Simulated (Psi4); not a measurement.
**TPSSh/def2-TZVPP run of CHFO (formyl fluoride)**

What is the vertical singlet–triplet gap of CHFO (formyl fluoride) at TPSSh/def2-TZVPP? 

The calculation is run with Psi4 1.11.

1 further run of the same task is left out (set aside as unsound or not needed).

**The experiment to reproduce.**

NIST CCCBDB quotes, for the gas: dipole moment 2.02 D.

How close the calculation comes is told below.

### 1 The molecule

CHFO has 4 atoms, charge 0, and is taken as a singlet. SMILES: `O=CF`. Geometry: relaxed at PBE0-D4/def2-TZVP.

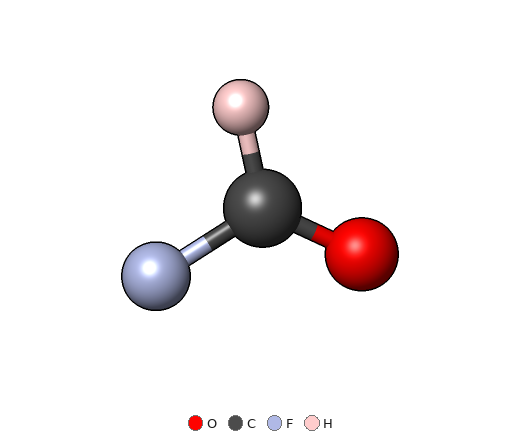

The structure, seen from a chosen angle (oxygen red, carbon dark grey, fluorine light blue, hydrogen pink).

### 2 Energy and forces at TPSSh/def2-TZVPP

The input, job.py:

```python
import psi4

psi4.set_memory('2200 MB')
psi4.set_num_threads(1)
psi4.set_output_file('output.dat', False)

geom = psi4.geometry("""
O     -0.889340     0.201180     0.827740
C     -0.046400     0.067520     0.021620
F      0.585200    -1.091810    -0.181820
H      0.350540     0.823120    -0.667550
symmetry c1
""")

options = {'basis': 'def2-TZVPP', 'reference': 'rks', 'puream': True, 'e_convergence': 1e-09, 'd_convergence': 1e-08, 'scf_type': 'pk', 'dft_radial_points': 99, 'dft_spherical_points': 590}
psi4.set_options(options)

e, wfn = psi4.gradient('tpssh', molecule=geom, return_wfn=True)
psi4.oeprop(wfn, 'QUADRUPOLE', 'MAYER_INDICES', 'WIBERG_LOWDIN_INDICES')
print('gradient / Eh bohr^-1')
print(e.np.round(6))
print(f'energy = {wfn.energy():.10f} Eh')
```

Command:

```console
python job.py
```

output.dat:

```text
[...]
  Running in c1 symmetry.
[...]
  Nuclear repulsion =   67.665503781209736
[...]
  Multiplicity = 1
[...]
  Nalpha       = 12
  Nbeta        = 12
[...]
    Number of basis functions: 107
[...]
   @RKS iter   1:  -213.72707632204487   -2.49747e-01   5.84228e-03 ADIIS/DIIS
[...]
   @RKS iter  11:  -213.86207251655188   -4.54747e-13   2.33719e-09 DIIS
[...]
    Orbital Energies [Eh]
    ---------------------
    Doubly Occupied:
       1A    -24.642375     2A    -19.089692     3A    -10.285852
       4A     -1.241886     5A     -1.072169     6A     -0.649585
       7A     -0.554257     8A     -0.492086     9A     -0.484678
      10A     -0.401191    11A     -0.380505    12A     -0.314974
[...]
  @RKS Final Energy:  -213.86207251655188
   => Energetics <=
    Nuclear Repulsion Energy =             67.6655037812097362
    One-Electron Energy =                -428.4698568537992287
    Two-Electron Energy =                 169.4044551109374765
    DFT Exchange-Correlation Energy =     -22.4621745548998675
    Empirical Dispersion Energy =           0.0000000000000000
    VV10 Nonlocal Energy =                  0.0000000000000000
    Total Energy =                       -213.8620725165518763
[...]
  -Total Gradient:
     Atom            X                  Y                   Z
    ------   -----------------  -----------------  -----------------
       1        0.009388748843    -0.001642853414    -0.008920575652
       2       -0.004363134021    -0.008349771624     0.007592599918
       3       -0.005246844912     0.009138679791     0.001875979630
       4        0.000221542786     0.000836539341    -0.000541739196
[...]
 Multipole Moments:
 ------------------------------------------------------------------------------------
     Multipole            Electronic (a.u.)      Nuclear  (a.u.)        Total (a.u.)
 ------------------------------------------------------------------------------------
 L = 1.  Multiply by 2.5417464519 to convert [e a0] to [Debye]
 Dipole X            :          0.6438072           -0.2277781            0.4160291
 Dipole Y            :         -1.4180922            1.8022228            0.3841306
 Dipole Z            :         -0.1179812           -0.4500990           -0.5680802
 Magnitude           :                                                    0.8020920
 L = 2.  Multiply by 1.3450342976 to convert [e a0^2] to [Debye ang]
 Quadrupole XX       :        -46.2552399           33.6199556          -12.6352843
 Quadrupole XY       :         27.7476603          -26.5466823            1.2009780
[...]
```

On the terminal:

```text
gradient / Eh bohr^-1
[[ 0.009389 -0.001643 -0.008921]
 [-0.004363 -0.00835   0.007593]
 [-0.005247  0.009139  0.001876]
 [ 0.000222  0.000837 -0.000542]]
energy = -213.8620725166 Eh
```

Wall time 23 s (1 thread of Intel Xeon 6975P-C (Granite Rapids), shared host); peak memory 0.98 GiB.

### 3 The triplet: a single-point energy at UTPSSh/def2-TZVPP

The input, chfo.json:

```json
{
  "schema_name": "qcschema_input",
  "schema_version": 1,
  "molecule": {
    "schema_name": "qcschema_molecule",
    "schema_version": 2,
    "symbols": ["O", "C", "F", "H"],
    "geometry": [-1.68060903, 0.3801751, 1.5642019, -0.08768329, 0.12759431, 0.04085588, 1.10586773, -2.06322188, -0.34359, 0.6624246, 1.55547137, -1.26148667],
    "molecular_charge": 0,
    "molecular_multiplicity": 3,
    "fix_symmetry": "c1"
  },
  "driver": "energy",
  "model": {
    "method": "tpssh",
    "basis": "def2-TZVPP"
  },
  "keywords": {
    "reference": "uks",
    "puream": true,
    "e_convergence": 1e-09,
    "d_convergence": 1e-08,
    "scf_type": "pk",
    "dft_radial_points": 99,
    "dft_spherical_points": 590,
    "maxiter": 100,
    "scf_properties": ["QUADRUPOLE", "LOWDIN_CHARGES", "MULLIKEN_CHARGES"]
  }
}
```

Command:

```console
psi4 --qcschema chfo.json -n 1 --memory 2200MB
```

stdout (excerpt; [...] marks lines left out):

```text
[...]
  Running in c1 symmetry.
[...]
  Nuclear repulsion =   67.665503844173571
[...]
  Multiplicity = 3
[...]
  Nalpha       = 13
  Nbeta        = 11
[...]
    Number of basis functions: 107
[...]
   @UKS iter   1:  -213.55936595390261   -8.20364e-02   4.62380e-03 ADIIS/DIIS
[...]
   @UKS iter  14:  -213.66590512193696   -1.08002e-12   3.92625e-09 DIIS
[...]
   @S^2 Observed:                2.006010590E+00
[...]
  @UKS Final Energy:  -213.66590512193696
   => Energetics <=
    Nuclear Repulsion Energy =             67.6655038441735712
    One-Electron Energy =                -428.1660976697550609
    Two-Electron Energy =                 169.3258780555318310
    DFT Exchange-Correlation Energy =     -22.4911893518872823
    Empirical Dispersion Energy =           0.0000000000000000
    VV10 Nonlocal Energy =                  0.0000000000000000
    Total Energy =                       -213.6659051219369587
[...]
 Multipole Moments:
 ------------------------------------------------------------------------------------
     Multipole            Electronic (a.u.)      Nuclear  (a.u.)        Total (a.u.)
 ------------------------------------------------------------------------------------
 L = 1.  Multiply by 2.5417464519 to convert [e a0] to [Debye]
 Dipole X            :          0.2882714           -0.2277781            0.0604933
 Dipole Y            :         -1.4112315            1.8022228            0.3909913
 Dipole Z            :          0.2407480           -0.4500990           -0.2093510
 Magnitude           :                                                    0.4476176
 L = 2.  Multiply by 1.3450342976 to convert [e a0^2] to [Debye ang]
 Quadrupole XX       :        -46.2579942           33.6199556          -12.6380386
 Quadrupole XY       :         27.1999056          -26.5466823            0.6532233
[...]
  Mulliken Charges: (a.u.)
   Center  Symbol    Alpha    Beta     Spin     Total
       1     O     4.49989  3.49936  1.00053  0.00075
       2     C     3.39797  2.58006  0.81791  0.02196
       3     F     4.63774  4.51924  0.11850 -0.15698
       4     H     0.46439  0.40134  0.06305  0.13427
   Total alpha = 13.00000, Total beta = 11.00000, Total charge = -0.00000
  Lowdin Charges: (a.u.)
   Center  Symbol    Alpha    Beta     Spin     Total
       1     O     4.28704  3.34732  0.93973  0.36564
       2     C     3.65915  2.88585  0.77330 -0.54500
[...]
```

The result, in JSON:

```text
{
 "driver": "energy",
 "model": {
  "method": "tpssh",
  "basis": "def2-TZVPP"
 },
 "success": true,
 "return_result": -213.66590512193696,
 "properties": {
  "calcinfo_nbasis": 107,
  "calcinfo_nmo": 107,
  "calcinfo_nalpha": 13,
  "calcinfo_nbeta": 11,
  "calcinfo_natom": 4,
  "nuclear_repulsion_energy": 67.66550384417357,
  "return_energy": -213.66590512193696,
  "scf_one_electron_energy": -428.16609766975506,
  "scf_two_electron_energy": 169.32587805553183,
  "scf_xc_energy": -22.491189351887282,
  "scf_dipole_moment": [0.060493279982052006, 0.39099130585358655, -0.2093509916047672],
  "scf_total_energy": -213.66590512193696,
  "scf_iterations": 14
 }
}
```

Run time: 34 s. Hardware: 1 thread of Intel Xeon 6975P-C (Granite Rapids), shared host; peak memory 0.98 GiB.

### 4 Results

At TPSSh/def2-TZVPP:

```
                                        quantity          value
                           singlet: total energy  -213.86207 Eh
                          singlet: dipole moment         2.04 D
                            singlet: HOMO energy       -8.57 eV
                            singlet: LUMO energy       -1.43 eV
                          singlet: HOMO–LUMO gap        7.14 eV
               singlet: largest force on an atom     0.671 eV/Å
                           triplet: total energy  -213.66591 Eh
                          triplet: dipole moment         1.14 D
     triplet: HOMO energy (highest over α and β)       -3.26 eV
                                   triplet: ⟨S²⟩          2.006
vertical energy of the triplet above the singlet       5.338 eV
```

At this shape the triplet lies 5.34 eV (515 kJ/mol) above the singlet. The largest force (singlet) is 0.67 eV/Å: the shape isn't a stationary point for this species at this level. At TPSSh/def2-TZVPP: The measured dipole moment is 2.02 D (NIST CCCBDB); the computed value is 0.02 D (0.9 %) too high. Mulliken charges (triplet) run from -0.16 on F3 to +0.13 on H4; they depend strongly on the basis.
